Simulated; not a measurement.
# BiAs4Se: one candidate of a structure search, part 3 of 3

The task: take a trial cell of BiAs4Se to zero force and stress.

DFT PBE, scalar-relativistic, plane waves, PAW.

### 4 Coarse relaxation, continued

The end of the coarse run is made exact in the group found at a tolerance of 0.06 Å and reduced to its primitive cell.

The input, input.yaml:

```yaml
crystal:
  lattice:
    - [5.3900862794, 0.0, 0.0]
    - [-2.6950431397, 4.6679516465, 0.0]
    - [0.0, 0.0, 5.5924920444]
  atoms:
    - { symbol: Bi, position: [0.6666666667, 0.3333333333, 0.0] }
    - { symbol: As, position: [0.0, 0.0, 0.0] }
    - { symbol: As, position: [0.3108148015, 0.1554074008, 0.5] }
    - { symbol: As, position: [0.8445925992, 0.1554074008, 0.5] }
    - { symbol: As, position: [0.8445925992, 0.6891851985, 0.5] }
    - { symbol: Se, position: [0.3333333333, 0.6666666667, 0.0] }
basis:
  ecutwfc: 420
kpoints:
  mp_grid: { grid: [6, 6, 4] }
hamiltonian:
  xc: pbe
scf:
  occupations: { method: gaussian, width: 0.1 }
  lower_state_search: "off"
output:
  forces: true
  stress: true
  eigenvalues: true
relax:
  adjacent_minimum: "off"
  f_tol: 0.04
  max_steps: 70
  cell: { stress_tol: 0.4 }
```

Command:

```console
$ dft run input.yaml --threads 1 --pin off --max-ram 2560MiB --backend cpu --events-out ev --progress --plain --runs-dir out
```

The program printed, cut to the lines that bear on the results:

```text
[...]
relax step   5: F+E_penalty+E_count = -37288.26249728 eV  Δ(F+E_penalty+E_count) = -9.593e-4 eV  max|allowed force component| = 3.899e-3 eV/Å  Δτ_max = 0.0000 Å  P = -0.010 GPa  Ω = 146.387 Å³  stress off target by 1.51e-2 GPa  SCF on the basis re-selected at this cell (its energy is not [...]
SCF converged after 5 iterations
Free energy (F): -37288.262497 eV
[...]
E sigma→0 (E₀):  -37288.254082 eV
[...]
  atoms:
    - { symbol: Bi, position: [0.6666666666666667, 0.33333333333333326, 0.0] }
    - { symbol: As, position: [1.8468301499594018e-17, -7.648590506060928e-17, 0.0] }
    - { symbol: As, position: [0.2920191316941418, 0.14600956584707078, 0.49999999999999994] }
    - { symbol: As, position: [0.8539904341529293, 0.14600956584707078, 0.49999999999999994] }
    - { symbol: As, position: [0.853990434152929, 0.707980868305858, 0.49999999999999994] }
    - { symbol: Se, position: [0.33333333333333337, 0.6666666666666666, 0.0] }
```

It took 2.1 min on 1 thread of Intel Xeon at 2.50GHz (Skylake/Cascade Lake), shared host; peak memory 0.5 GiB.

### 5 Relaxation on the finer mesh

The end of the coarse run is made exact in the group found at a tolerance of 0.06 Å and reduced to its primitive cell.

The input, input.yaml:

```yaml
crystal:
  lattice:
    - [5.5485183291, 0.0, 0.0]
    - [-2.7742591645, 4.8051578263, 0.0]
    - [0.0, 0.0, 5.490583405]
  atoms:
    - { symbol: Bi, position: [0.6666666667, 0.3333333333, 0.0] }
    - { symbol: As, position: [0.0, 0.0, 0.0] }
    - { symbol: As, position: [0.2920191317, 0.1460095658, 0.5] }
    - { symbol: As, position: [0.8539904342, 0.1460095658, 0.5] }
    - { symbol: As, position: [0.8539904342, 0.7079808683, 0.5] }
    - { symbol: Se, position: [0.3333333333, 0.6666666667, 0.0] }
basis:
  ecutwfc: 420
kpoints:
  mp_grid: { grid: [12, 12, 8] }
hamiltonian:
  xc: pbe
scf:
  occupations: { method: gaussian, width: 0.1 }
output:
  forces: true
  stress: true
  eigenvalues: true
  write_density: true
  write_potential: true
  elf: true
  volumetric_format: npy
relax:
  adjacent_minimum: "off"
  f_tol: 0.01
  max_steps: 80
  cell: { stress_tol: 0.05 }
```

Command:

```console
$ dft run input.yaml --threads 1 --pin off --max-ram 2560MiB --backend cpu --events-out ev --progress --plain --runs-dir out
```

The program printed:

```text
Warning: RAYON_NUM_THREADS=1 ignored (pool sized by the plan → 1); use --threads N
[... 10 set-up lines as earlier in the session ...]
Crystal: 6 atoms, lattice volume = 146.387 Å³
Basis set: ecut = 420 eV, 2863 PW (Γ), exchange–correlation on 80×80×80 points (8 copies of the dense FFT grid, shifted against one another)
Bands: 55, of which v1, the nominal top of the filled ones, is band 46 counted from 1 (45 counted from 0)
[... 1 set-up line as earlier in the session ...]
Space group: P-6m2 (ITA 187), of the structure as read, at distance tolerance 5.3e-5 Å
k-points: 95 of 1152 (time reversal used)
[... 10 set-up lines as earlier in the session ...]
SCF iter   1: F=—  HF=-37288.199041 eV  |F-HF|=—  |Δ(HF+E_count)|=         —  Δρ=4.25e-3  dr2=6.94e-2  ethr=1.77e-3  ⟨swp⟩=7.4  Hψ=19738  notcnv=0  defer=5
preconditioner: auto → LDOS  [metal: Δε(μ)=0.020 eV  Ē_g=8.787 eV  σ=0.100 eV  W_gap=0.11  n_scr=28 (ndim 8)  ℏωp=17.1 eV  f_vac=0.029  D(μ)=2.17/eV (n_scr^D=8)  β→1.0]
SCF iter   2: F=—  HF=-37288.185788 eV  |F-HF|=—  |Δ(HF+E_count)|=   1.33e-2  Δρ=1.61e-3  dr2=7.98e-3  ethr=7.62e-5  ⟨swp⟩=2.0  Hψ=7836  notcnv=0  defer=167
SCF iter   3: F=—  HF=-37288.183472 eV  |F-HF|=—  |Δ(HF+E_count)|=   2.32e-3  Δρ=5.12e-4  dr2=1.04e-3  ethr=8.77e-6  ⟨swp⟩=2.0  Hψ=8768  notcnv=0  defer=167
SCF iter   4: F=—  HF=-37288.183158 eV  |F-HF|=—  |Δ(HF+E_count)|=   3.14e-4  Δρ=1.01e-4  dr2=3.35e-5  ethr=1.14e-6  ⟨swp⟩=2.0  Hψ=8439  notcnv=0  defer=167
SCF iter   5: F=—  HF=-37288.183166 eV  |F-HF|=—  |Δ(HF+E_count)|=   7.76e-6  Δρ=2.64e-5  dr2=1.27e-6  ethr=3.68e-8  ⟨swp⟩=2.4  Hψ=7561  notcnv=0  defer=167
SCF iter   6: F=—  HF=-37288.183166 eV  |F-HF|=—  |Δ(HF+E_count)|=   1.70e-7  Δρ=9.67e-6  dr2=1.47e-7  ethr=1.10e-10  ⟨swp⟩=14.6  Hψ=48228  notcnv=0
SCF iter   7: F=-37288.183166 eV  HF=-37288.183166 eV  |F-HF|=5.48e-9  |Δ(HF+E_count)|=   5.58e-8  Δρ=2.39e-6  dr2=5.52e-9  ethr=1.10e-10  ⟨swp⟩=8.1  Hψ=32744  notcnv=0
SCF 1 converged in 7 iterations: F = -37288.183166 eV  dr2 = 5.52e-9
relax step   1: F+E_penalty+E_count = -37288.18316586 eV  Δ(F+E_penalty+E_count) = +0.000e0 eV  max|allowed force component| = 2.230e-1 eV/Å  Δτ_max = 0.0000 Å  P = +0.158 GPa  Ω = 146.387 Å³  (7 SCF iters, dr2 threshold 1.00e-7 eV, accepted)
Crystal: 6 atoms, lattice volume = 146.001 Å³
Basis set: ecut = 420 eV, 2861 PW (Γ), exchange–correlation on 80×80×80 points (8 copies of the dense FFT grid, shifted against one another)
[... 2 set-up lines as earlier in the session ...]
iter 1 solved again at ethr=4.42e-6 eV; its pass at ethr=3.10e-3 eV (dr2=4.02e-3 eV) is discarded
SCF iter   1: F=—  HF=-37288.209482 eV  |F-HF|=—  |Δ(HF+E_count)|=         —  Δρ=1.19e-3  dr2=4.07e-3  ethr=4.42e-6  ⟨swp⟩=2.0  Hψ=27681  notcnv=0
preconditioner: auto → LDOS  [metal: Δε(μ)=0.013 eV  Ē_g=8.760 eV  σ=0.100 eV  W_gap=0.07  n_scr=28 (ndim 8)  ℏωp=17.1 eV  f_vac=0.030  D(μ)=2.61/eV (n_scr^D=20)  β→1.0]
SCF iter   2: F=—  HF=-37288.208614 eV  |F-HF|=—  |Δ(HF+E_count)|=   8.69e-4  Δρ=4.58e-4  dr2=6.36e-4  ethr=4.42e-6  ⟨swp⟩=2.0  Hψ=6716  notcnv=0
SCF iter   3: F=—  HF=-37288.208491 eV  |F-HF|=—  |Δ(HF+E_count)|=   1.22e-4  Δρ=1.63e-4  dr2=1.05e-4  ethr=6.99e-7  ⟨swp⟩=2.1  Hψ=8882  notcnv=0
SCF iter   4: F=—  HF=-37288.208467 eV  |F-HF|=—  |Δ(HF+E_count)|=   2.45e-5  Δρ=3.62e-5  dr2=2.60e-6  ethr=1.16e-7  ⟨swp⟩=3.0  Hψ=9677  notcnv=0
SCF iter   5: F=-37288.208468 eV  HF=-37288.208468 eV  |F-HF|=2.28e-7  |Δ(HF+E_count)|=   1.05e-6  Δρ=8.81e-6  dr2=2.08e-7  ethr=6.59e-10  ⟨swp⟩=11.9  Hψ=50676  notcnv=0
SCF 2 converged in 5 iterations: F = -37288.208468 eV  dr2 = 2.08e-7
relax step   2: F+E_penalty+E_count = -37288.20846780 eV  Δ(F+E_penalty+E_count) = -2.530e-2 eV  max|allowed force component| = 3.541e-2 eV/Å  Δτ_max = 0.0027 Å  P = -0.080 GPa  Ω = 146.001 Å³  energy of the carried Pulay correction = +5.652e-5 eV  (5 SCF iters, dr2 threshold 6.00e-7 eV, accepted)
Crystal: 6 atoms, lattice volume = 145.884 Å³
iter 1 solved again at ethr=1.31e-7 eV; its pass at ethr=3.10e-3 eV (dr2=1.19e-4 eV) is discarded
SCF iter   1: F=—  HF=-37288.208882 eV  |F-HF|=—  |Δ(HF+E_count)|=         —  Δρ=1.93e-4  dr2=1.07e-4  ethr=1.31e-7  ⟨swp⟩=3.0  Hψ=24390  notcnv=0
preconditioner: auto → LDOS  [metal: Δε(μ)=0.020 eV  Ē_g=8.765 eV  σ=0.100 eV  W_gap=0.11  n_scr=28 (ndim 8)  ℏωp=17.1 eV  f_vac=0.029  D(μ)=2.68/eV (n_scr^D=20)  β→1.0]
SCF iter   2: F=—  HF=-37288.208875 eV  |F-HF|=—  |Δ(HF+E_count)|=   6.67e-6  Δρ=1.01e-4  dr2=3.91e-5  ethr=1.17e-7  ⟨swp⟩=2.0  Hψ=8499  notcnv=0
SCF iter   3: F=—  HF=-37288.208862 eV  |F-HF|=—  |Δ(HF+E_count)|=   1.30e-5  Δρ=3.19e-5  dr2=4.14e-6  ethr=4.30e-8  ⟨swp⟩=2.0  Hψ=8617  notcnv=0
SCF iter   4: F=—  HF=-37288.208861 eV  |F-HF|=—  |Δ(HF+E_count)|=   9.79e-7  Δρ=7.73e-6  dr2=1.92e-7  ethr=4.55e-9  ⟨swp⟩=2.0  Hψ=6129  notcnv=0
SCF iter   5: F=-37288.208861 eV  HF=-37288.208861 eV  |F-HF|=2.04e-8  |Δ(HF+E_count)|=   3.59e-9  Δρ=1.75e-6  dr2=1.01e-8  ethr=9.70e-11  ⟨swp⟩=9.8  Hψ=40347  notcnv=0
SCF 3 converged in 5 iterations: F = -37288.208861 eV  dr2 = 1.01e-8
relax step   3: F+E_penalty+E_count = -37288.20886108 eV  Δ(F+E_penalty+E_count) = -3.933e-4 eV  max|allowed force component| = 7.486e-3 eV/Å  Δτ_max = 0.0028 Å  P = +0.010 GPa  Ω = 145.884 Å³  energy of the carried Pulay correction = +7.367e-5 eV  (5 SCF iters, dr2 threshold 8.83e-8 eV, accepted)
Basis set: ecut = 420 eV, 2861 PW (Γ), exchange–correlation on 80×80×72 points (8 copies of the dense FFT grid, shifted against one another)
[... 1 set-up line as earlier in the session ...]
iter 1 solved again at ethr=8.02e-8 eV; its pass at ethr=3.10e-3 eV (dr2=7.30e-5 eV) is discarded
SCF iter   1: F=—  HF=-37288.208424 eV  |F-HF|=—  |Δ(HF+E_count)|=         —  Δρ=1.71e-4  dr2=9.45e-7  ethr=8.02e-8  ⟨swp⟩=3.5  Hψ=34765  notcnv=0
preconditioner: auto → LDOS  [metal: Δε(μ)=0.020 eV  Ē_g=8.764 eV  σ=0.100 eV  W_gap=0.11  n_scr=28 (ndim 8)  ℏωp=17.1 eV  f_vac=0.030  D(μ)=2.68/eV (n_scr^D=20)  β→1.0]
SCF iter   2: F=—  HF=-37288.208815 eV  |F-HF|=—  |Δ(HF+E_count)|=   3.91e-4  Δρ=2.63e-6  dr2=1.43e-8  ethr=1.04e-9  ⟨swp⟩=2.0  Hψ=9179  notcnv=0
SCF iter   3: F=—  HF=-37288.208815 eV  |F-HF|=—  |Δ(HF+E_count)|=   3.04e-9  Δρ=2.03e-6  dr2=1.25e-8  ethr=1.57e-11  ⟨swp⟩=2.0  Hψ=9591  notcnv=0
SCF iter   4: F=—  HF=-37288.208815 eV  |F-HF|=—  |Δ(HF+E_count)|=   8.69e-9  Δρ=9.15e-7  dr2=2.24e-9  ethr=1.37e-11  ⟨swp⟩=2.0  Hψ=9079  notcnv=0
SCF iter   5: F=—  HF=-37288.208815 eV  |F-HF|=—  |Δ(HF+E_count)|=   1.96e-9  Δρ=2.26e-7  dr2=1.74e-10  ethr=2.46e-12  ⟨swp⟩=2.0  Hψ=9566  notcnv=0
SCF iter   6: F=-37288.208815 eV  HF=-37288.208815 eV  |F-HF|=0.00e0  |Δ(HF+E_count)|=  1.16e-10  Δρ=3.60e-8  dr2=4.00e-12  ethr=1.00e-12  ⟨swp⟩=6.6  Hψ=27449  notcnv=0
SCF 4 converged in 6 iterations: F = -37288.208815 eV  dr2 = 4.00e-12
relax step   4: F+E_penalty+E_count = -37288.20881462 eV  Δ(F+E_penalty+E_count) = +4.646e-5 eV  max|allowed force component| = 7.524e-3 eV/Å  Δτ_max = 0.0000 Å  P = +0.010 GPa  Ω = 145.884 Å³  stress off target by 1.98e-2 GPa  SCF on the basis re-selected at this cell (its energy is not comparable with the rows above)  (6 SCF iters)
basis re-selected at this cell: Δ(F+E_penalty+E_count) = +4.646e-5 eV, ΔP = -0.000 GPa vs the last step (what re-selecting the basis moved, of the pressure what is left beyond the Pulay correction that the steps carried, after the strain that the cell walked since its last selection, with what the two solves' SCF thresholds leave and, on support functions, any second-order correction that the steps lacked; it is no measure of the basis error at this ecutwfc). The dense FFT grid was sized anew with the basis: this SCF ran on 40×40×36 points, the steps before it on 40×40×40, so part of this shift can come from that change (see relax.cell in the input reference). This SCF's stress stands 1.98e-2 GPa from its target on what of the cell is left free (relax.cell.stress_tol is 5.00e-2 GPa) and its largest allowed force component is 7.52e-3 eV/Å (relax.f_tol is 1.00e-2 eV/Å): within both
SCF converged after 6 iterations
Free energy (F): -37288.208815 eV
Harris-Foulkes:  -37288.208815 eV  (|F-HF|=0.00e0)
Internal energy: -37288.195411 eV  (E = F + TS)
E sigma→0 (E₀):  -37288.202113 eV
Entropy (-TS):   -0.013404 eV (-2.234 meV/atom)
Fermi energy:    9.735655 eV
--- Per-component energies (eV) ---
  E_band       = -1438.622487
  E_kinetic    = 825.363704
  E_local      = -10885.377715  (includes V_loc(G=0)·N_el)
  E_nonlocal   = -2717.489993
  E_hartree    = 5514.925309
  E_xc         = -570.950000
  E_vxc        = -557.065139  (∫ρ·V_xc dr)
  E_paw        = -19911.609504  (= ΣΔE_a)
  E_vpaw       = 866.097128  (= ΣTr[D̂ρ^β])
  E_aug_tail   = -0.001020  (compensation charges beyond the density's cutoff)
  E_ewald      = -9543.056192
  E_smearing   = -0.013404  (= −TS)
  E_closure    = -0.000000  (closes the sum)
  Σ components = -37288.208815   (vs F -37288.208815, Δ=0.00e0)
--- Forces (eV/Å), atoms counted from 1 ---
  atom   1  Bi     0.00000000     0.00000000    -0.00000000
  atom   2  As    -0.00000000    -0.00000000     0.00000000
  atom   3  As    -0.00651581    -0.00376191     0.00000000
  atom   4  As     0.00651581    -0.00376191     0.00000000
  atom   5  As     0.00000000     0.00752381    -0.00000000
  atom   6  Se     0.00000000     0.00000000    -0.00000000
  max |Σ_I F_I| component: 4.71e-17 eV/Å
--- Stress (GPa, compression-positive) ---
        0.004954      -0.000000      -0.000000
       -0.000000       0.004954       0.000000
       -0.000000       0.000000       0.019820
  P = ⅓ Tr σ = 0.0099 GPa (0.099 kbar)
--- Band table (eV; the first three rows and the last of 95) ---
  k-point 0: bands = ["-37.3056", "-37.3056", "-37.1905", "-37.1905", "-37.1525", "-26.5541", "-26.5437", "-26.5437", "-26.5212", "-26.5212", "-26.3055", "-26.2682", "-26.2682", "-26.2561", "-26.2148", "-26.2148", "-26.2023", "-26.1851", "-26.1851", "-26.1755", "-26.1736", "-26.1736", "-26.1585", "-26.1585", "-26.1129", "-13.5731", "-13.5651", "-13.5651", "-13.5626", "-13.5626", "-4.8192", "-2.3801", "-0.4424", "0.1356", "0.6270", "0.6270", "3.7220", "4.7552", "5.6593", "5.6593", "7.4439", "7.4439", "8.1542", "8.1542", "8.6075", "9.3175", "9.3175", "9.5057", "13.5323", "13.5323", "13.9185", "14.3834", "14.3909", "15.0335", "15.0335"]
  k-point 1: bands = ["-37.3056", "-37.3056", "-37.1905", "-37.1905", "-37.1525", "-26.5542", "-26.5437", "-26.5437", "-26.5212", "-26.5212", "-26.3055", "-26.2682", "-26.2682", "-26.2560", "-26.2148", "-26.2148", "-26.2024", "-26.1851", "-26.1851", "-26.1755", "-26.1735", "-26.1735", "-26.1585", "-26.1585", "-26.1129", "-13.5727", "-13.5653", "-13.5653", "-13.5626", "-13.5626", "-4.7574", "-2.4758", "-0.5019", "0.0903", "0.6496", "0.6496", "4.0718", "4.5491", "5.7252", "5.7252", "7.0675", "7.0675", "7.9932", "7.9932", "8.8712", "9.5702", "9.8593", "9.8593", "13.4875", "13.4875", "13.6100", "14.1752", "14.3987", "15.3877", "15.3877"]
  k-point 2: bands = ["-37.3056", "-37.3056", "-37.1905", "-37.1905", "-37.1525", "-26.5544", "-26.5437", "-26.5437", "-26.5212", "-26.5212", "-26.3055", "-26.2682", "-26.2682", "-26.2557", "-26.2149", "-26.2149", "-26.2024", "-26.1851", "-26.1851", "-26.1755", "-26.1734", "-26.1734", "-26.1585", "-26.1585", "-26.1129", "-13.5718", "-13.5656", "-13.5656", "-13.5625", "-13.5625", "-4.5798", "-2.7524", "-0.6577", "0.0991", "0.7063", "0.7063", "3.9060", "5.2075", "5.9187", "5.9187", "6.4711", "6.4711", "7.6175", "7.6175", "8.9381", "10.2674", "10.8756", "10.8756", "12.0405", "13.4596", "13.4596", "14.4179", "14.7973", "15.7259", "15.7259"]
  k-point 94: bands = ["-37.3056", "-37.3056", "-37.1905", "-37.1905", "-37.1525", "-26.5546", "-26.5438", "-26.5438", "-26.5212", "-26.5212", "-26.2977", "-26.2622", "-26.2608", "-26.2521", "-26.2158", "-26.2133", "-26.2009", "-26.1869", "-26.1863", "-26.1769", "-26.1767", "-26.1749", "-26.1648", "-26.1608", "-26.1219", "-13.5691", "-13.5665", "-13.5663", "-13.5623", "-13.5621", "-3.7192", "-2.1433", "-1.5233", "-1.4272", "-0.9565", "0.4196", "5.9838", "6.5896", "6.7566", "6.8882", "6.9321", "7.1168", "8.4400", "9.2848", "9.7050", "9.7149", "10.5731", "11.5459", "11.6130", "11.9029", "12.1380", "12.5853", "12.5931", "12.7403", "15.9528"]
--- Relaxed structure (3 steps of the walk, 3 accepted, 1 SCFs on fresh bases) ---
  F+E_penalty+E_count = -37288.20881462 eV   max|allowed force component| = 7.524e-3 eV/Å   (the final SCF, on the basis selected at the relaxed cell)
  cell:  # Å, volume = 145.8836 Å³
    - [5.604242051982344, -2.915744851022767e-11, 0.0]
    - [-2.802121025965921, 4.8534159859883195, 0.0]
    - [0.0, 0.0, 5.3634222588288845]
  atoms:
    - { symbol: Bi, position: [0.6666666666666666, 0.3333333333333332, 0.0] }
    - { symbol: As, position: [1.0294943162468607e-17, -9.25035431833219e-17, 0.0] }
    - { symbol: As, position: [0.29086585341491533, 0.14543292670745753, 0.5] }
    - { symbol: As, position: [0.8545670732925426, 0.14543292670745753, 0.5] }
    - { symbol: As, position: [0.8545670732925423, 0.7091341465850844, 0.5] }
    - { symbol: Se, position: [0.3333333333333333, 0.6666666666666665, 0.0] }
```

Wall time 8.9 min (1 thread of Intel Xeon at 2.50GHz (Skylake/Cascade Lake), shared host); peak memory 0.83 GiB.

Step by step:

| step | energy from step 1 (eV/cell) | largest force component (eV/Å) | pressure (GPa) | volume (Å³) |
| --- | --- | --- | --- | --- |
| 1 | 0.0000 | 0.2230 | 0.16 | 146.39 |
| 2 | -0.0253 | 0.0354 | -0.08 | 146.00 |
| 3 | -0.0257 | 0.0075 | 0.01 | 145.88 |
| 4 | -0.0256 | 0.0075 | 0.01 | 145.88 |

Step 1 is the start. Step 4 repeats the geometry before it on a plane-wave basis chosen anew for that cell, so its energy need not be comparable with the rows above.

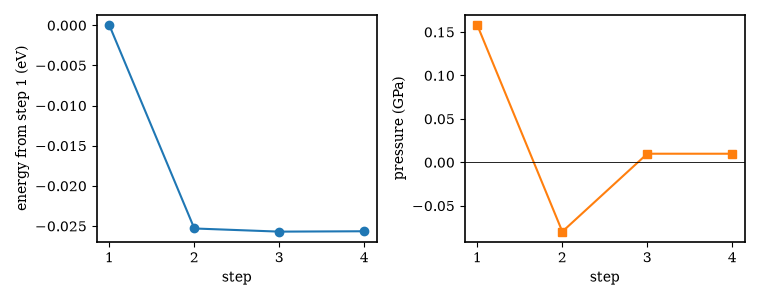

Energy and pressure along the relaxation.

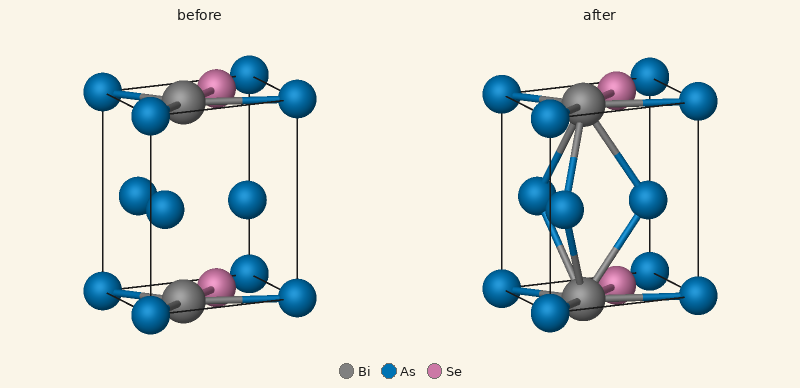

The structure before (left) and after (right) the relaxation, drawn at the same scale.

|  | before | after | change |
| --- | --- | --- | --- |
| a (Å) | 5.549 | 5.604 | +1.0 % |
| b (Å) | 5.549 | 5.604 | +1.0 % |
| c (Å) | 5.491 | 5.363 | -2.3 % |
| volume (Å³/atom) | 24.40 | 24.31 | -0.3 % |
| shortest distance (Å) | 2.430 | 2.445 | +0.6 % |
| space group (0.01 Å) | P-6m2 | P-6m2 | same |

Forces and stress were held to the start's 12 operations: a distortion of lower symmetry was not tested.

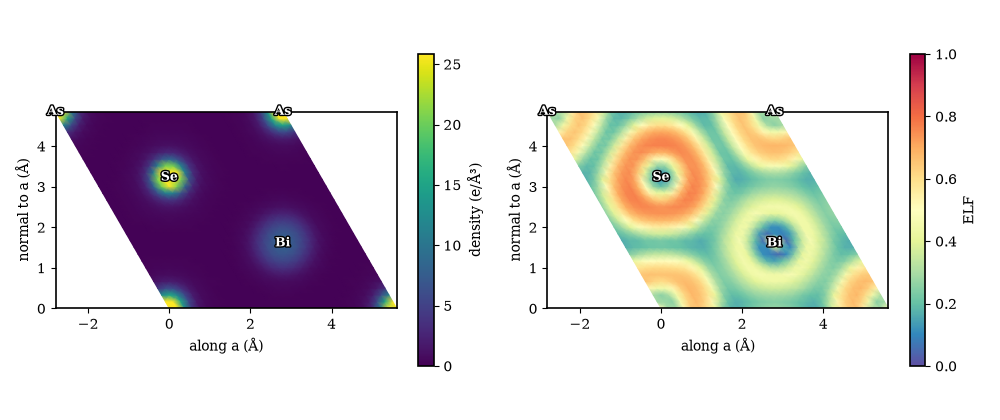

Density (left) and ELF (right) in a lattice plane of the grid's cell (edges 5.60 and 5.60 Å, at 0.000 of the third edge), which holds Bi and As and Se. Only atoms in the plane are labelled; the density scale stops at 25.84 e/Å³. Both are smooth fields of the valence electrons: close to the nuclei they are not physical.

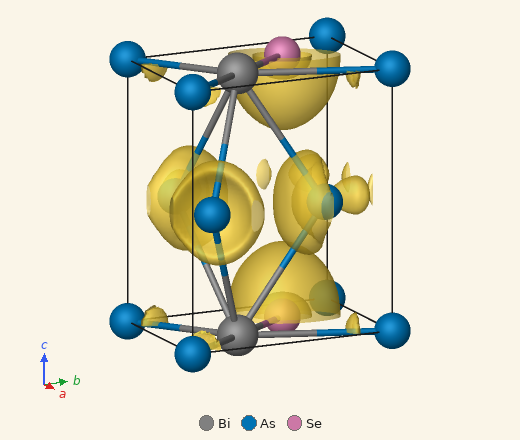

Surface of ELF = 0.67, drawn in one cell.

Outside the cores ELF peaks at 0.85 beside Se, off the lines to its neighbours, 1.0 Å from Se; 0.73 in the shell around As, 0.9 Å from As; 0.73 on the As–As line, 1.3 Å from As.

### 6 Summary of results

This closing draws on all 3 parts. Changes of volume or cell count from the first structure of part 1.

| quantity | value |
| --- | --- |
| symmetry at the end (tolerance 0.05 Å) | space group P-6m2 (No. 187) |
| conventional cell | a = 5.604 Å, b = 5.604 Å, c = 5.363 Å, α = 90.00°, β = 90.00°, γ = 120.00° |
| volume | 24.31 Å³/atom |
| energy over the elements | +0.33 eV/atom |
| gap on the mesh | none (metal) |

**Reading.** The space group P-6m2 (No. 187) is kept, and the volume per atom shrinks by 9.9 % from the first guess. The formation energy is positive, so the separate elements lie lower. No finished test with a distortion of lower symmetry is shown, so the end may be a saddle point. Spin-orbit coupling is left out for Bi. Spin polarisation is off in the runs that give these values; a magnetic solution could lie lower.
